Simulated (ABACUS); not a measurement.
## Band-structure run, with input and output: W

W (1 atom in the cell), computed with Kohn-Sham DFT of a periodic cell, PBE, PseudoDojo NC SR 0.4.1 PBE standard, no spin polarisation (ABACUS 3.10.1).

The structure derives from an entry of the Crystallography Open Database. It belongs to a series of runs on one base structure; here: bands on the converged density.

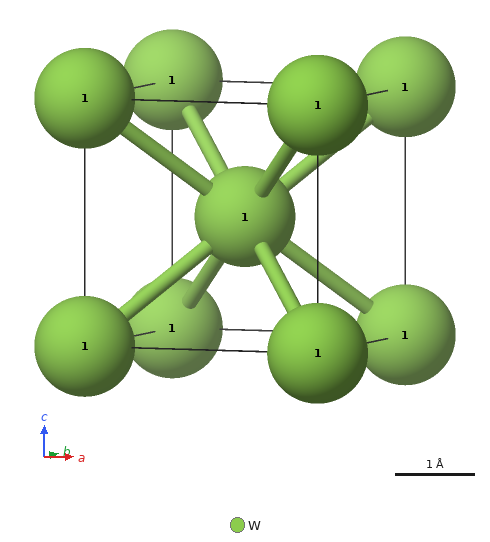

Fig. 1: The structure as given in the input (ball-and-stick view of the cell 2 times as large as that of the calculation, set on its symmetry axes, seen at an oblique angle; atoms are numbered from 1 in the order of the input). Near neighbours in the crystal (not all of them lie inside the picture): W has 8 W at 2.74 Å.

Input file:
```
INPUT_PARAMETERS
suffix              W
calculation         nscf
basis_type          lcao
pseudo_dir          ./
orbital_dir         ./
symmetry            -1
dft_functional      pbe
ecutwfc             100.0
pseudo_rcut         10
nspin               1
nbands              17
ks_solver           genelpa
smearing_method     fd
smearing_sigma      0.00367493
scf_thr             1e-07
scf_nmax            100
mixing_type         broyden
mixing_beta         0.7
init_chg            file
out_band            1
```

File STRU:
```
ATOMIC_SPECIES
W 183.8400 W.upf

NUMERICAL_ORBITAL
W_confined-atom_7au_4s3p3d1f.orb

LATTICE_CONSTANT
1.8897261246

LATTICE_VECTORS
-1.5823450000 1.5823450000 1.5823450000
1.5823450000 -1.5823450000 1.5823450000
1.5823450000 1.5823450000 -1.5823450000

ATOMIC_POSITIONS
Cartesian

W
0.0
1
0.0000000000 0.0000000000 0.0000000000 1 1 1
```

File KPT:
```
K_POINTS
8
Line
0.00000000 0.00000000 0.00000000 10 // G
0.50000000 -0.50000000 0.50000000 10 // H
0.00000000 0.00000000 0.50000000 10 // N
0.00000000 0.00000000 0.00000000 10 // G
0.25000000 0.25000000 0.25000000 10 // P
0.50000000 -0.50000000 0.50000000 1 // H
0.25000000 0.25000000 0.25000000 10 // P
0.00000000 0.00000000 0.50000000 1 // N
```

Command:
```bash
OMP_NUM_THREADS=1 mpirun -np 4 abacus > log
```

Log:
```
ABACUS v3.10.1

               Atomic-orbital Based Ab-initio Computation at UStc

 ------------------------------------------------------------------------------------

 READING GENERAL INFORMATION
                           global_out_dir = OUT.W/
                           global_in_card = INPUT
                               pseudo_dir = ./
                              orbital_dir = ./
                                    DSIZE = 4
                                    GSIZE = 1

 READING UNITCELL INFORMATION
                                    ntype = 1
                  lattice constant (Bohr) = 1.88973
              lattice constant (Angstrom) = 1

 READING ATOM TYPE 1
                               atom label = W
                      L=0, number of zeta = 4
                      L=1, number of zeta = 3
                      L=2, number of zeta = 3
                      L=3, number of zeta = 1
             number of atom for this type = 1

                        TOTAL ATOM NUMBER = 1
CARTESIAN COORDINATES ( UNIT =       1.889726124600 Bohr ).
    atom                   x                   y                   z     mag                  vx                  vy                  vz
tauc_W1            0.0000000000        0.0000000000        0.0000000000  0.0000        0.0000000000        0.0000000000        0.0000000000

                          Volume (Bohr^3) = 106.945
                             Volume (A^3) = 15.8476

 Lattice vectors: (Cartesian coordinate: in unit of a_0)
             -1.58234            +1.58234            +1.58234
             +1.58234            -1.58234            +1.58234
             +1.58234            +1.58234            -1.58234
 Reciprocal vectors: (Cartesian coordinate: in unit of 2 pi/a_0)
                   +0           +0.315987           +0.315987
            +0.315987                  +0           +0.315987
            +0.315987           +0.315987                  +0
 The esolver type has been set to : ksdft_lcao

                PAO radial cut off (Bohr) = 10

 Read in pseudopotential file is W.upf
                     pseudopotential type = NC
          exchange-correlation functional = PBE
                 nonlocal core correction = 1
                        valence electrons = 14
                                     lmax = 3
                           number of zeta = 4
                     number of projectors = 8
                           L of projector = 0
                           L of projector = 0
                           L of projector = 1
                           L of projector = 1
                           L of projector = 2
                           L of projector = 2
                           L of projector = 3
                           L of projector = 3
     initial pseudo atomic orbital number = 10

 SETUP THE ELECTRONS NUMBER
             electron number of element W = 14
       total electron number of element W = 14
            AUTOSET number of electrons:  = 14
                           occupied bands = 7
                                   NLOCAL = 35
                                   NBANDS = 17
                                   NBANDS = 17
                                   NLOCAL = 35

%%%%%%%%%%%%%%%%%%%%%%%%%%%%%%%%%%%%%%%%%%%%%%%%%%%%%%%%%%%%%%%%%%%%%%%%%%%%%%%%%%%%%%%%%%%%%%%%%%%%%%%%%%
 Warning: the number of valence electrons in pseudopotential > 6 for W: [Xe] 4f14 5d4 6s2
 Pseudopotentials with additional electrons can yield (more) accurate outcomes, but may be less efficient.
 If you're confident that your chosen pseudopotential is appropriate, you can safely ignore this warning.
%%%%%%%%%%%%%%%%%%%%%%%%%%%%%%%%%%%%%%%%%%%%%%%%%%%%%%%%%%%%%%%%%%%%%%%%%%%%%%%%%%%%%%%%%%%%%%%%%%%%%%%%%%

 SETUP THE PLANE WAVE BASIS
 energy cutoff for charge/potential (unit:Ry) = 400
            fft grid for charge/potential = [ 36, 36, 36 ]
                        fft grid division = [ 3, 3, 3 ]
        big fft grid for charge/potential = [ 12, 12, 12 ]
                                     nbxx = 432
                                     nrxx = 11664

 SETUP PLANE WAVES FOR CHARGE/POTENTIAL
                    number of plane waves = 14579
                         number of sticks = 809

 PARALLEL PW FOR CHARGE/POTENTIAL
     PROC   COLUMNS(POT)             PW
        1            203           3646
        2            202           3645
        3            202           3644
        4            202           3644
 --------------- sum -------------------
        4            809          14579
                            number of |g| = 168
                                  max |g| = 36.1448
                                  min |g| = 0

----------- Double Check Mixing Parameters Begin ------------
mixing_type: broyden
mixing_beta: 0.7
mixing_gg0: 1
mixing_gg0_min: 0.1
mixing_ndim: 8
----------- Double Check Mixing Parameters End ------------

 SETUP K-POINTS
                                    nspin = 1
                                   nkstot = 62
K-POINTS DIRECT COORDINATES
 KPOINTS    DIRECT_X    DIRECT_Y    DIRECT_Z  WEIGHT
       1  0.00000000  0.00000000  0.00000000  1.0000
       2  0.05000000 -0.05000000  0.05000000  1.0000
       3  0.10000000 -0.10000000  0.10000000  1.0000
       4  0.15000000 -0.15000000  0.15000000  1.0000
       5  0.20000000 -0.20000000  0.20000000  1.0000
       6  0.25000000 -0.25000000  0.25000000  1.0000
       7  0.30000000 -0.30000000  0.30000000  1.0000
       8  0.35000000 -0.35000000  0.35000000  1.0000
       9  0.40000000 -0.40000000  0.40000000  1.0000
      10  0.45000000 -0.45000000  0.45000000  1.0000
      11  0.50000000 -0.50000000  0.50000000  1.0000
      12  0.45000000 -0.45000000  0.50000000  1.0000
      13  0.40000000 -0.40000000  0.50000000  1.0000
      14  0.35000000 -0.35000000  0.50000000  1.0000
      15  0.30000000 -0.30000000  0.50000000  1.0000
      16  0.25000000 -0.25000000  0.50000000  1.0000
      17  0.20000000 -0.20000000  0.50000000  1.0000
      18  0.15000000 -0.15000000  0.50000000  1.0000
      19  0.10000000 -0.10000000  0.50000000  1.0000
      20  0.05000000 -0.05000000  0.50000000  1.0000
      21  0.00000000  0.00000000  0.50000000  1.0000
      22  0.00000000  0.00000000  0.45000000  1.0000
      23  0.00000000  0.00000000  0.40000000  1.0000
      24  0.00000000  0.00000000  0.35000000  1.0000
      25  0.00000000  0.00000000  0.30000000  1.0000
      26  0.00000000  0.00000000  0.25000000  1.0000
      27  0.00000000  0.00000000  0.20000000  1.0000
      28  0.00000000  0.00000000  0.15000000  1.0000
      29  0.00000000  0.00000000  0.10000000  1.0000
      30  0.00000000  0.00000000  0.05000000  1.0000
[... 32 further k points ...]

           k-point number in this process = 62
       minimum distributed K point number = 62

[... K-POINTS CARTESIAN COORDINATES: 62 rows ...]

[... K-POINTS DIRECT COORDINATES: 62 rows ...]

 SETUP PLANE WAVES FOR WAVE FUNCTIONS
     energy cutoff for wavefunc (unit:Ry) = 100
              fft grid for wave functions = [ 36, 36, 36 ]
                    number of plane waves = 2491
                         number of sticks = 249

 PARALLEL PW FOR WAVE FUNCTIONS
     PROC   COLUMNS(POT)             PW
        1             63            624
        2             62            622
        3             62            622
        4             62            623
 --------------- sum -------------------
        4            249           2491

 SET NONLOCAL PSEUDOPOTENTIAL PROJECTORS
 max number of nonlocal projetors among all species is 8

 -------------------------------------------
 NONSELF-CONSISTENT
 -------------------------------------------

 SETUP SEARCHING RADIUS FOR PROGRAM TO SEARCH ADJACENT ATOMS
                  longest orb rcut (Bohr) = 7
   longest nonlocal projector rcut (Bohr) = 2.06
                     search radius (Bohr) = 18.1
              searching radius is (Bohr)) = 18.1
         searching radius unit is (Bohr)) = 1.89
                         PeriodicBoundary = 1
                        Radius(unit:lat0) = 9.59
                                   glayer = [ 6, 6, 6 ]
                             glayer_minus = [ 5, 5, 5 ]

Find the coordinate range of the input atom(unit:lat0).
                                  min_tau = [ -23.7, -23.7, -23.7 ]
                                  max_tau = [ 23.7, 23.7, 23.7 ]
                                BoxNumber = [ 11, 11, 11 ]

 SETUP EXTENDED REAL SPACE GRID FOR GRID INTEGRATION
                          real space grid = [ 36, 36, 36 ]
                 big cell numbers in grid = [ 12, 12, 12 ]
             meshcell numbers in big cell = [ 3, 3, 3 ]
                        extended fft grid = [ 20, 20, 20 ]
                dimension of extened grid = [ 53, 53, 53 ]
                            UnitCellTotal = 125
              Atom number in sub-FFT-grid = 1
    Local orbitals number in sub-FFT-grid = 35
                                ParaV.nnr = 48276
                                 init_chg = file
 try to read charge from file
 Read in the charge density: OUT.W//W-CHARGE-DENSITY.restart

 LCAO ALGORITHM --------------- ION=   1  ELEC=   1--------------------------------
[... levels at 62 k points of this process ...]

 Density error is 0.00000000000
----------------------------------------------------------
     Energy           Rydberg                 eV
----------------------------------------------------------
 E_KohnSham     -151.7317140073      -2064.4158778056
 E_KS(sigma->0) -151.7315079447      -2064.4130741805
 E_Harris       -151.7317140073      -2064.4158778056
 E_band         -6.1178642217        -83.2378130050
 E_one_elec     -15.3163032751       -208.3889968380
 E_Hartree      16.0167159809        217.9186005884
 E_xc           -33.1604167023       -451.1706152054
 E_Ewald        -119.2712978857      -1622.7692591004
 E_entropy(-TS) -0.0004121251        -0.0056072501
 E_descf        0.0000000000         0.0000000000
 E_exx          0.0000000000         0.0000000000
 E_Fermi        1.6784557614         22.8365621955
----------------------------------------------------------

 charge density convergence is achieved
 final etot is -2064.4158778 eV
 EFERMI = 22.836562196 eV

 STATE ENERGY(eV) AND OCCUPATIONS    NSPIN == 1
 1/62 kpoint (Cartesian) = 0.0000 0.0000 0.0000 (467 pws)
       1       -51.6530      0.0322581
       2       -15.2092      0.0322581
       3       -15.2092      0.0322581
       4       -15.2092      0.0322581
       5        12.9215      0.0322581
       6        21.3284      0.0322581
       7        21.3284      0.0322581
       8        21.3284      0.0322581
       9        24.8336    1.45424e-19
      10        24.8336    1.45424e-19
      11        37.1221        0.00000
      12        37.1221        0.00000
      13        37.1221        0.00000
      14        50.2514        0.00000
      15        50.2514        0.00000
      16        52.0375        0.00000
      17        52.0375        0.00000

 2/62 kpoint (Cartesian) = 0.0000 0.031599 0.0000 (457 pws)
       1       -51.6466      0.0322581
       2       -15.2559      0.0322581
       3       -15.2305      0.0322581
       4       -15.2305      0.0322581
       5        13.1638      0.0322581
       6        21.3038      0.0322581
       7        21.3038      0.0322581
       8        21.4401      0.0322581
       9        24.4697    2.10470e-16
      10        24.9599    1.16285e-20
      11        37.5273        0.00000
      12        37.5408        0.00000
      13        37.5408        0.00000
      14        47.0282        0.00000
      15        51.0644        0.00000
      16        51.8393        0.00000
      17        51.8393        0.00000

 3/62 kpoint (Cartesian) = 0.0000 0.063197 0.0000 (458 pws)
       1       -51.6280      0.0322581
       2       -15.3834      0.0322581
       3       -15.2926      0.0322581
       4       -15.2926      0.0322581
       5        13.8599      0.0322581
       6        21.2700      0.0322581
       7        21.2700      0.0322581
       8        21.7716      0.0322581
       9        23.5177    3.91518e-08
      10        25.3057    1.15437e-23
      11        38.5528        0.00000
      12        38.7319        0.00000
      13        38.7319        0.00000
      14        43.1904        0.00000
      15        51.0497        0.00000
      16        51.0497        0.00000
      17        53.0247        0.00000

 4/62 kpoint (Cartesian) = 0.0000 0.094796 0.0000 (457 pws)
       1       -51.5996      0.0322581
       2       -15.5591      0.0322581
       3       -15.3900      0.0322581
       4       -15.3900      0.0322581
       5        14.9172      0.0322581
       6        21.3203      0.0322581
       7        21.3203      0.0322581
       8        22.2712      0.0322577
       9        22.3116      0.0322572
      10        25.7490    1.62894e-27
      11        39.8417        0.00000
      12        39.9904        0.00000
      13        40.4979        0.00000
      14        40.4979        0.00000
      15        49.4213        0.00000
      16        49.4213        0.00000
      17        55.6768        0.00000

 5/62 kpoint (Cartesian) = 0.0000 0.12639 0.0000 (455 pws)
       1       -51.5650      0.0322581
       2       -15.7433      0.0322581
       3       -15.5140      0.0322581
       4       -15.5140      0.0322581
       5        16.1691      0.0322581
       6        20.9709      0.0322581
       7        21.5501      0.0322581
       8        21.5501      0.0322581
       9        23.0410    0.000531870
      10        26.0528    3.74227e-30
      11        37.8490        0.00000
      12        41.1458        0.00000
      13        42.2847        0.00000
      14        42.2847        0.00000
      15        47.5720        0.00000
      16        47.5720        0.00000
      17        55.4120        0.00000

 6/62 kpoint (Cartesian) = 0.0000 0.15799 0.0000 (455 pws)
       1       -51.5280      0.0322581
       2       -15.9021      0.0322581
       3       -15.6528      0.0322581
       4       -15.6528      0.0322581
       5        17.3433      0.0322581
       6        19.7551      0.0322581
       7        22.0294      0.0322581
       8        22.0294      0.0322581
       9        23.9281    1.06590e-11
      10        26.0593    3.28161e-30
      11        37.1594        0.00000
      12        42.0247        0.00000
      13        42.0247        0.00000
      14        42.3581        0.00000
      15        47.9055        0.00000
      16        47.9055        0.00000
      17        53.2453        0.00000

[... levels at 56 further k points ...]

 --------------------------------------------
 !FINAL_ETOT_IS -2064.415877805559 eV
 --------------------------------------------

 Output bands in file: OUT.W/BANDS_1.dat
```

Standard output:
```
ABACUS v3.10.1

               Atomic-orbital Based Ab-initio Computation at UStc

%%%%%%%%%%%%%%%%%%%%%%%%%%%%%%%%%%%%%%%%%%%%%%%%%%%%%%%%%%%%%%%%%%%%%%%%%%%%%%%%%%%%%%%%%%%%%%%%%%%%%%%%%
 Warning: the number of valence electrons in pseudopotential > 6 for W: [Xe] 4f14 5d4 6s2
 Pseudopotentials with additional electrons can yield (more) accurate outcomes, but may be less efficient.
 If you're confident that your chosen pseudopotential is appropriate, you can safely ignore this warning.
%%%%%%%%%%%%%%%%%%%%%%%%%%%%%%%%%%%%%%%%%%%%%%%%%%%%%%%%%%%%%%%%%%%%%%%%%%%%%%%%%%%%%%%%%%%%%%%%%%%%%%%%%

 UNIFORM GRID DIM        : 36 * 36 * 36
 UNIFORM GRID DIM(BIG)   : 12 * 12 * 12
 ---------------------------------------------------------
 ---------------------------------------------------------
 SPIN    KPOINTS         PROCESSORS  THREADS     NBASE
 1       62              4           4           35
 ---------------------------------------------------------
 Use Systematically Improvable Atomic bases
 ---------------------------------------------------------
 ELEMENT ORBITALS        NBASE       NATOM       XC
 W       4s3p3d1f-7au    35          1
 ---------------------------------------------------------
 Initial plane wave basis and FFT box
 ---------------------------------------------------------
 -------------------------------------------
 NONSELF-CONSISTENT :
 -------------------------------------------
 START CHARGE      : file
 ITER       ETOT/eV          EDIFF/eV         DRHO     TIME/s
 GE1     -2.06441588e+03   0.00000000e+00   0.0000e+00   0.44
```

Key numbers:

| quantity | value |
| --- | --- |
| outcome | converged |
| space group (tolerance 0.01 Å) | Im-3m (229) |
| electrons treated | 14 |
| Fermi energy of the self-consistent step | 22.566 eV |
| hardware | 4 threads of Intel Xeon (Sapphire Rapids), 16 GiB of memory available, shared host |
| wall time | 0.91 s (CPU time 3.1 s) |
| peak memory | 0.36 GiB |

Remarks:

Points of doubt noted for this run: home made orbitals. Spin–orbit coupling is left out, which matters for W.
